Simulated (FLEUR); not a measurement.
# Magnetic state of GeRh from several starts

Wanted: the moments of GeRh and the energy of each order that was tried.

Method: PBE; all-electron FLAPW, Dirac cores, scalar-relativistic bands, in FLEUR MaX-R8.1.

**1. The structure**

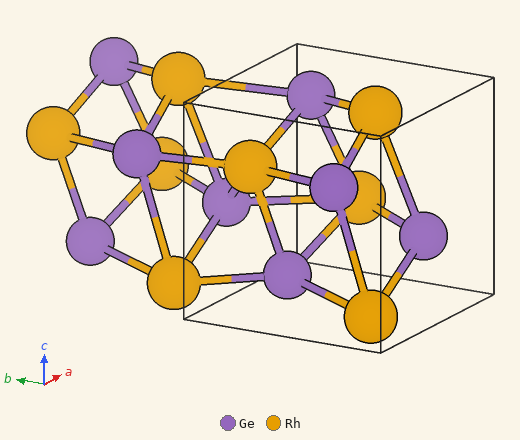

The cell as given, from a free direction (germanium purple, rhodium orange). 1×2×1 cells are drawn.

Coordinates:

```cif
data_structure
_symmetry_space_group_name_H-M 'P2_13'
_symmetry_Int_Tables_number 198
_cell_length_a 4.9084
_cell_length_b 4.9084
_cell_length_c 4.9084
_cell_angle_alpha 90.000
_cell_angle_beta 90.000
_cell_angle_gamma 90.000
_cell_volume 118.25
loop_
_atom_site_label
_atom_site_type_symbol
_atom_site_symmetry_multiplicity
_atom_site_Wyckoff_symbol
_atom_site_fract_x
_atom_site_fract_y
_atom_site_fract_z
_atom_site_occupancy
Ge1 Ge 4 a 0.16628 0.33372 0.66628 1
Rh1 Rh 4 a 0.88221 0.61779 0.38221 1
```

The cell comes from a database of computed structures and need not be the stable phase.

**2. Order 1, typed as ferro ++++**

The parallel start is the test of whether parallel moments hold.

inpgen writes inp.xml from crystal.txt; cutoffs, mixing, functional, smearing and local orbitals are then set in the file. The k list default-1 (kpts.xml, not shown) is a Γ-centred 6×6×6 mesh; where the ranks do not divide the number of points, some are split in two of half the weight.

File inp.xml:

```
<?xml version="1.0" encoding="UTF-8" standalone="no"?>
<fleurInput fleurInputVersion="0.39">
   <comment>
      GeRh
   </comment>
   <calculationSetup>
      <cutoffs Kmax="3.69" Gmax="11.1" GmaxXC="11.1" numbands="0"/>
      <scfLoop itmax="90" minDistance="0.00002" maxIterBroyd="15" imix="Anderson" alpha="0.05" precondParam="0.0" spinf="2.0" sdNocoIR="T"/>
      <coreElectrons ctail="T" frcor="F" kcrel="0" coretail_lmax="0"/>
      <xcFunctional name="pbe" relativisticCorrections="F"/>
      <magnetism jspins="2"/>
      <soc l_soc="F" theta="0.0" phi="0.0" spav="F"/>
      <expertModes spex="0" secvar="F"/>
      <geometryOptimization l_f="F" forcealpha="1.0" forcemix="BFGS" epsdisp="0.00001" epsforce="0.00001"/>
      <ldaU l_linMix="F" mixParam="0.05" spinf="1.0"/>
   </calculationSetup>
   <cell>
      <bzIntegration valenceElectrons="116.0" mode="hist" fermiSmearingEnergy="0.00183747">
         <kPointListSelection listName="default-1"/>
         <xi:include xmlns:xi="http://www.w3.org/2001/XInclude" href="kpts.xml"> </xi:include>
      </bzIntegration>
      <xi:include xmlns:xi="http://www.w3.org/2001/XInclude" href="sym.xml"> </xi:include>
      <bulkLattice scale="1.0">
         <bravaisMatrix>
            <row-1>    9.2755109796910524     0.0000000000000000     0.0000000000000000</row-1>
            <row-2>    0.0000000000000000     9.2755109796910524     0.0000000000000000</row-2>
            <row-3>    0.0000000000000000     0.0000000000000000     9.2755109796910524</row-3>
         </bravaisMatrix>
      </bulkLattice>
   </cell>
   <atomSpecies>
      <species name="Germanium (Ge)" element="Ge" atomicNumber="32">
         <mtSphere radius="2.22" gridPoints="735" logIncrement="0.017"/>
         <atomicCutoffs lmax="8" lnonsphr="6"/>
         <electronConfig flipSpins="F">
            <coreConfig>(1s1/2) (2s1/2) (2p1/2) (2p3/2) (3s1/2) (3p1/2) (3p3/2)</coreConfig>
            <valenceConfig>(4s1/2) (3d3/2) (3d5/2) (4p1/2) (4p3/2)</valenceConfig>
            <stateOccupation state="(4p1/2)" spinUp="0.333333" spinDown="0.333333"/>
            <stateOccupation state="(4p3/2)" spinUp="0.666667" spinDown="0.666667"/>
         </electronConfig>
         <energyParameters s="4" p="4" d="3" f="4"/>
      </species>
      <species name="Rhodium (R1.001" element="Rh" atomicNumber="45">
         <mtSphere radius="2.22" gridPoints="735" logIncrement="0.017"/>
         <atomicCutoffs lmax="8" lnonsphr="6"/>
         <electronConfig flipSpins="F">
            <coreConfig>(1s1/2) (2s1/2) (2p1/2) (2p3/2) (3s1/2) (3p1/2) (3p3/2) (4s1/2) (3d3/2) (3d5/2)</coreConfig>
            <valenceConfig>(4p1/2) (4p3/2) (5s1/2) (4d3/2) (4d5/2)</valenceConfig>
            <stateOccupation state="(5s1/2)" spinUp="0.5" spinDown="0.5"/>
            <stateOccupation state="(4d3/2)" spinUp="1.6" spinDown="1.6"/>
            <stateOccupation state="(4d5/2)" spinUp="2.9005" spinDown="1.8995"/>
         </electronConfig>
         <energyParameters s="5" p="5" d="4" f="4"/>
         <lo type="SCLO" l="1" n="4" eDeriv="0"/>
      </species>
   </atomSpecies>
   <atomGroups>
      <atomGroup species="Germanium (Ge)">
         <relPos label="                   1">.1662818700 .3337181300 -.3337181300</relPos>
         <relPos label="                   2">.3337181300 -.3337181300 .1662818700</relPos>
         <relPos label="                   3">-.3337181300 .1662818700 .3337181300</relPos>
         <relPos label="                   4">-.1662818700 -.1662818700 -.1662818700</relPos>
         <force calculate="T" relaxXYZ="TTT"/>
      </atomGroup>
      <atomGroup species="Rhodium (R1.001">
         <relPos label="                   5">-.1177905600 -.3822094400 .3822094400</relPos>
         <relPos label="                   6">-.3822094400 .3822094400 -.1177905600</relPos>
         <relPos label="                   7">.3822094400 -.1177905600 -.3822094400</relPos>
         <relPos label="                   8">.1177905600 .1177905600 .1177905600</relPos>
         <force calculate="T" relaxXYZ="TTT"/>
      </atomGroup>
   </atomGroups>
   <output dos="F" band="F" slice="F">
      <bandDOS minEnergy="-.5*Htr" maxEnergy="0.5*Htr" sigma="0.015" storeEVData="T"/>
      <plotting iplot="0" polar="F">
         <plot TwoD="T" vec1="  1.0  0.0  0.0" vec2="  0.0  1.0  0.0" vec3="  0.0  0.0  1.0" zero="  0.0  0.0  0.0" file="plot"/>
      </plotting>
      <moessbauerParams electricFieldGradient="F" isomerShift="F" coreHyperfine="F" valenceHyperfine="F"/>
   </output>
</fleurInput>
```

File crystal.txt:

```
GeRh
&input film=F cartesian=F /
4.90838903000  0.00000000000  0.00000000000
0.00000000000  4.90838903000  0.00000000000
0.00000000000  0.00000000000  4.90838903000
1.8897261246
1.0 1.0 1.0

8
32 0.16628187000  0.33371813000  0.66628187000
32 0.33371813000  0.66628187000  0.16628187000
32 0.66628187000  0.16628187000  0.33371813000
32 0.83371813000  0.83371813000  0.83371813000
45 0.88220944000  0.61779056000  0.38220944000 : 1.001
45 0.61779056000  0.38220944000  0.88220944000 : 1.001
45 0.38220944000  0.88220944000  0.61779056000 : 1.001
45 0.11779056000  0.11779056000  0.11779056000 : 1.001

&kpt div1=6 div2=6 div3=6 gamma=T /
```

On the command line:

```console
$ OMP_NUM_THREADS=1 inpgen -f crystal.txt > inpgen.log  # inp.xml is then edited as shown
$ OMP_NUM_THREADS=1 mpirun -n 4 fleur_MPI > fleur.log
```

Output:

```text
Welcome to FLEUR        (www.flapw.de)
      MaX-Release 8.1          (www.max-centre.eu)

 ========== k-point set info ==========
 Selected k-point list: default-1
 k-point list type: mesh
 6 x 6 x 6
 Number of k points: 24

 ------------Calculation Setup---------------------------
 Number of MPI-tasks      :            4
 Number of PE/node        :            4
 Number of OMP-threads    :            1
 k-points in parallel     :            4
 pe's per k-point         :            1
 No of k-point loops      :            6
 Eigenvalue solver        :       lapack
 Number of basis functions:          715
 Approximate size of matrices (H+S) per k-point:         0.015 GB
 --------------------------------------------------------
 Iteration:     1   Distance:      11.07492171 me/bohr^3
 Iteration:     2   Distance:       9.91855585 me/bohr^3
 Iteration:     3   Distance:       7.05675759 me/bohr^3
 Iteration:     4   Distance:       3.11412499 me/bohr^3
 Iteration:     5   Distance:       3.48233673 me/bohr^3
 Iteration:     6   Distance:       1.33993423 me/bohr^3
 Iteration:     7   Distance:       0.97590579 me/bohr^3
 Iteration:     8   Distance:       0.40850157 me/bohr^3
 Iteration:     9   Distance:       0.18187631 me/bohr^3
 Iteration:    10   Distance:       0.10180016 me/bohr^3
 Iteration:    11   Distance:       0.01165601 me/bohr^3
 Iteration:    12   Distance:       0.01012581 me/bohr^3
 Iteration:    13   Distance:       0.00463175 me/bohr^3
 Iteration:    14   Distance:       0.00164264 me/bohr^3
 Iteration:    15   Distance:       0.00107957 me/bohr^3
 Iteration:    16   Distance:       0.00103842 me/bohr^3
 Iteration:    17   Distance:       0.00075839 me/bohr^3
 Iteration:    18   Distance:       0.00016369 me/bohr^3
 Iteration:    19   Distance:       0.00005192 me/bohr^3
 Iteration:    20   Distance:       0.00002948 me/bohr^3
 Iteration:    21   Distance:       0.00001762 me/bohr^3

 ********************************************************************
 Run finished successfully
 Stop message:
   all done
 ********************************************************************

--- out.xml (last complete iteration) ---
<iteration numberForCurrentRun="   21" overallNumber="   21">
         [... left out ...]
         <bandgap value="0.0000000000" units="eV"/>
         <sumValenceSingleParticleEnergies value="-34.8063652772" units="Htr"/>
         <FermiEnergy value="0.4407235119" units="Htr"/>
         <valenceDensity>
            <mtCharges spin="1">
               <mtCharge atomType="1" total="6.0639359" s="0.5269812" p="0.5181141" d="5.0016426" f="0.0134320"/>
               <mtCharge atomType="2" total="6.5222567" s="0.0992771" p="3.0662873" d="3.3471001" f="0.0082562"/>
            </mtCharges>
            <mtCharges spin="2">
               <mtCharge atomType="1" total="6.0639358" s="0.5269812" p="0.5181141" d="5.0016426" f="0.0134320"/>
               <mtCharge atomType="2" total="6.5222569" s="0.0992771" p="3.0662872" d="3.3471004" f="0.0082562"/>
            </mtCharges>
            <spinDependentCharge spin="1" total="58.0000000" interstitial="7.6552298" mtSpheres="50.3447701"/>
            <spinDependentCharge spin="2" total="58.0000000" interstitial="7.6552292" mtSpheres="50.3447708"/>
            <totalCharge value="116.0000000000"/>
         </valenceDensity>
         [... left out ...]
         <allElectronCharges>
            <spinDependentCharge spin="1" total="153.9999999" interstitial="7.6696143" mtSpheres="146.3303856"/>
            <spinDependentCharge spin="2" total="154.0000000" interstitial="7.6696137" mtSpheres="146.3303863"/>
            <totalCharge value="307.9999998979"/>
         </allElectronCharges>
         <magneticMomentsInMTSpheres units="muBohr">
            <globalMagMoment atomType="1" vec="0.00000   0.00000   0.00000"/>
            <localMagMoment atomType="1" vec="0.00000   0.00000   0.00000"/>
            <globalMagMoment atomType="2" vec="0.00000   0.00000   0.00000"/>
            <localMagMoment atomType="2" vec="0.00000   0.00000   0.00000"/>
         </magneticMomentsInMTSpheres>
         <moessbauerParams unitsHFF="kG" unitsIS="e/bohr^3" unitsEFG="Htr/bohr^2">
         </moessbauerParams>
         <totalEnergy value="   -27537.5122067623" units="Htr">
            <sumOfEigenvalues value="   -16214.4334228552">
               <coreElectrons value="-16179.6270575781"/>
               <valenceElectrons value="-34.8063652772"/>
            </sumOfEigenvalues>
            <densityCoulombPotentialIntegral value="-43601.1872504847"/>
            <densityEffectivePotentialIntegral value="-44741.6095121206"/>
            <chargeDenXCDenIntegral value="-875.2600639201"/>
            <FockExchangeEnergyValence value="0.0000000000"/>
            <FockExchangeEnergyCore value="0.0000000000"/>
            <atomTypeDependentContributions atomType="1">
               <electronNucleiInteractionDifferentMTs value="10094.1228458370"/>
               <MadelungTerm value="-74.0507713353"/>
            </atomTypeDependentContributions>
            <atomTypeDependentContributions atomType="2">
               <electronNucleiInteractionDifferentMTs value="23111.8111127344"/>
               <MadelungTerm value="-108.8498769585"/>
            </atomTypeDependentContributions>
            <tkbTimesEntropy value="0.0003977213"/>
            <freeEnergy value="-27537.5126044836"/>
            <extrapolationTo0K value="-27537.5124056230"/>
         </totalEnergy>
         <densityConvergence units="me/bohr^3">
            <chargeDensity spin="1" distance="0.0000143799"/>
            <chargeDensity spin="2" distance="0.0000077199"/>
            <overallChargeDensity distance="0.0000176180"/>
            <spinDensity distance="0.0000149119"/>
         </densityConvergence>
      </iteration>
```

Run time: 5.1 min. Hardware: 4 MPI ranks of AMD EPYC (Zen 3), shared host; peak memory 0.39 GiB.

The spin moment in the muffin-tin sphere vanishes on all atoms.

Read from the output:

```yaml
free_energy: -749333.8917 eV
program_s_band_gap_on_this_mesh_in_a_metal_only_a_level_spacing: 0 eV
final_state: non-magnetic
```

After 21 cycles the seed has died away: no moment is left.

**3. Run 2 (antiferro ++--)**

An opposed order shows whether neighbours prefer unlike signs.

Changes to inp.xml since step 2:

```diff
@@ -55,2 +55,15 @@
       </species>
+      <species name="Rhodium (R-1.001" element="Rh" atomicNumber="45">
+         <mtSphere radius="2.22" gridPoints="735" logIncrement="0.017"/>
+         <atomicCutoffs lmax="8" lnonsphr="6"/>
+         <electronConfig flipSpins="F">
+            <coreConfig>(1s1/2) (2s1/2) (2p1/2) (2p3/2) (3s1/2) (3p1/2) (3p3/2) (4s1/2) (3d3/2) (3d5/2)</coreConfig>
+            <valenceConfig>(4p1/2) (4p3/2) (5s1/2) (4d3/2) (4d5/2)</valenceConfig>
+            <stateOccupation state="(5s1/2)" spinUp="0.5" spinDown="0.5"/>
+            <stateOccupation state="(4d3/2)" spinUp="1.6" spinDown="1.6"/>
+            <stateOccupation state="(4d5/2)" spinUp="1.8995" spinDown="2.9005"/>
+         </electronConfig>
+         <energyParameters s="5" p="5" d="4" f="4"/>
+         <lo type="SCLO" l="1" n="4" eDeriv="0"/>
+      </species>
    </atomSpecies>
@@ -60,2 +73,5 @@
          <relPos label="                   2">.3337181300 -.3337181300 .1662818700</relPos>
+         <force calculate="T" relaxXYZ="TTT"/>
+      </atomGroup>
+      <atomGroup species="Germanium (Ge)">
          <relPos label="                   3">-.3337181300 .1662818700 .3337181300</relPos>
@@ -67,2 +83,5 @@
          <relPos label="                   6">-.3822094400 .3822094400 -.1177905600</relPos>
+         <force calculate="T" relaxXYZ="TTT"/>
+      </atomGroup>
+      <atomGroup species="Rhodium (R-1.001">
          <relPos label="                   7">.3822094400 -.1177905600 -.3822094400</relPos>
```

Changes to crystal.txt since step 2:

```diff
@@ -15,4 +15,4 @@
 45 0.61779056000  0.38220944000  0.88220944000 : 1.001
-45 0.38220944000  0.88220944000  0.61779056000 : 1.001
-45 0.11779056000  0.11779056000  0.11779056000 : 1.001
+45 0.38220944000  0.88220944000  0.61779056000 : -1.001
+45 0.11779056000  0.11779056000  0.11779056000 : -1.001
```

Output:

```text
[banner, memory and clock lines left out]
Welcome to FLEUR        (www.flapw.de)
      MaX-Release 8.1          (www.max-centre.eu)

 ========== k-point set info ==========
 Selected k-point list: default-1
 k-point list type: mesh
 6 x 6 x 6
 Number of k points: 80

 ------------Calculation Setup---------------------------
 Number of PE/node        :            4
 Number of OMP-threads    :            1
 k-points in parallel     :            4
 pe's per k-point         :            1
 No of k-point loops      :           20
 Eigenvalue solver        :       lapack
 Number of basis functions:          715
 Approximate size of matrices (H+S) per k-point:         0.015 GB
 Iteration:     1   Distance:      11.13717446 me/bohr^3
 Iteration:     2   Distance:       9.79873085 me/bohr^3
 Iteration:     3   Distance:       6.63651554 me/bohr^3
 Iteration:     4   Distance:       3.01660897 me/bohr^3
 Iteration:     5   Distance:       2.73666568 me/bohr^3
 Iteration:     6   Distance:       1.15846628 me/bohr^3
 Iteration:     7   Distance:       0.48806780 me/bohr^3
 Iteration:     8   Distance:       0.36564395 me/bohr^3
 Iteration:     9   Distance:       0.18350253 me/bohr^3
 Iteration:    10   Distance:       0.30075806 me/bohr^3
 Iteration:    11   Distance:       0.02728551 me/bohr^3
 Iteration:    12   Distance:       0.03383339 me/bohr^3
 Iteration:    13   Distance:       0.01657893 me/bohr^3
 Iteration:    14   Distance:       0.00499501 me/bohr^3
 Iteration:    15   Distance:       0.00822848 me/bohr^3
 Iteration:    16   Distance:       0.00793965 me/bohr^3
 Iteration:    17   Distance:       0.00652330 me/bohr^3
 Iteration:    18   Distance:       0.00335289 me/bohr^3
 Iteration:    19   Distance:       0.00204576 me/bohr^3
 Iteration:    20   Distance:       0.00082833 me/bohr^3
 Iteration:    21   Distance:       0.00062576 me/bohr^3
 Iteration:    22   Distance:       0.00019353 me/bohr^3
 Iteration:    23   Distance:       0.00004767 me/bohr^3
 Iteration:    24   Distance:       0.00002335 me/bohr^3
 Iteration:    25   Distance:       0.00000913 me/bohr^3

 ********************************************************************
 Run finished successfully
 Stop message:
   all done
 ********************************************************************

--- out.xml (last complete iteration) ---
<iteration numberForCurrentRun="   25" overallNumber="   25">
         [... left out ...]
         <bandgap value="0.0000000000" units="eV"/>
         <sumValenceSingleParticleEnergies value="-34.8063619469" units="Htr"/>
         <FermiEnergy value="0.4407235333" units="Htr"/>
         <valenceDensity>
            <mtCharges spin="1">
               <mtCharge atomType="1" total="6.0639358" s="0.5269812" p="0.5181141" d="5.0016426" f="0.0134320"/>
               <mtCharge atomType="2" total="6.0639359" s="0.5269812" p="0.5181142" d="5.0016426" f="0.0134320"/>
               <mtCharge atomType="3" total="6.5222566" s="0.0992771" p="3.0662872" d="3.3471001" f="0.0082562"/>
               <mtCharge atomType="4" total="6.5222567" s="0.0992771" p="3.0662873" d="3.3471001" f="0.0082562"/>
            </mtCharges>
            <mtCharges spin="2">
               <mtCharge atomType="1" total="6.0639359" s="0.5269812" p="0.5181141" d="5.0016426" f="0.0134320"/>
               <mtCharge atomType="2" total="6.0639359" s="0.5269812" p="0.5181142" d="5.0016426" f="0.0134320"/>
               <mtCharge atomType="3" total="6.5222567" s="0.0992771" p="3.0662872" d="3.3471002" f="0.0082562"/>
               <mtCharge atomType="4" total="6.5222566" s="0.0992771" p="3.0662873" d="3.3471000" f="0.0082562"/>
            </mtCharges>
            <spinDependentCharge spin="1" total="58.0000000" interstitial="7.6552298" mtSpheres="50.3447702"/>
            <spinDependentCharge spin="2" total="58.0000000" interstitial="7.6552298" mtSpheres="50.3447702"/>
            <totalCharge value="116.0000000000"/>
         </valenceDensity>
         [... left out ...]
         <magneticMomentsInMTSpheres units="muBohr">
            <globalMagMoment atomType="1" vec="0.00000   0.00000   0.00000"/>
            <localMagMoment atomType="1" vec="0.00000   0.00000   0.00000"/>
            <globalMagMoment atomType="2" vec="0.00000   0.00000   0.00000"/>
            <localMagMoment atomType="2" vec="0.00000   0.00000   0.00000"/>
            <globalMagMoment atomType="3" vec="0.00000   0.00000   0.00000"/>
            <localMagMoment atomType="3" vec="0.00000   0.00000   0.00000"/>
            <globalMagMoment atomType="4" vec="0.00000   0.00000   0.00000"/>
            <localMagMoment atomType="4" vec="0.00000   0.00000   0.00000"/>
         </magneticMomentsInMTSpheres>
         [... left out ...]
         <totalEnergy value="   -27537.5122067795" units="Htr">
            <sumOfEigenvalues value="   -16214.4334158793">
               <coreElectrons value="-16179.6270539323"/>
               <valenceElectrons value="-34.8063619469"/>
            </sumOfEigenvalues>
            <densityCoulombPotentialIntegral value="-43601.1872454559"/>
            <densityEffectivePotentialIntegral value="-44741.6095076099"/>
            <chargeDenXCDenIntegral value="-875.2600642972"/>
            <FockExchangeEnergyValence value="0.0000000000"/>
            <FockExchangeEnergyCore value="0.0000000000"/>
         [... left out ...]
            <tkbTimesEntropy value="0.0003977212"/>
            <freeEnergy value="-27537.5126045006"/>
            <extrapolationTo0K value="-27537.5124056400"/>
         </totalEnergy>
         <densityConvergence units="me/bohr^3">
            <chargeDensity spin="1" distance="0.0000056951"/>
            <chargeDensity spin="2" distance="0.0000057083"/>
            <overallChargeDensity distance="0.0000091257"/>
            <spinDensity distance="0.0000068380"/>
         </densityConvergence>
      </iteration>
```

Wall time 17 min (4 MPI ranks); peak memory 0.81 GiB.

The spin moment in the muffin-tin sphere vanishes on all atoms.

Read from the output:

```yaml
free_energy: -749333.8917 eV
program_s_band_gap_on_this_mesh_in_a_metal_only_a_level_spacing: 0 eV
final_state: non-magnetic
```

It ends in the same state without moments as the first start; the 1.2e-4 meV a seeded atom between them is numerical noise.

[end of part 1 of 2]

[Logs and program files are shortened in this print: banners, set-up blocks, solver, clock and traceback lines can be left out without a mark of their own.]

[Logs are printed without paths, hosts, clocks, repeated set-up lines and the standing remarks that a program may print on its own settings, such as how far it seeks lower states.]

[Hosts, paths, dates, database ids (printed as entryN), source tags and the programs' standing remarks are cut or masked in the printed files.]

[Where a cell is said to come from a database of computed structures, the database is the Materials Project.]
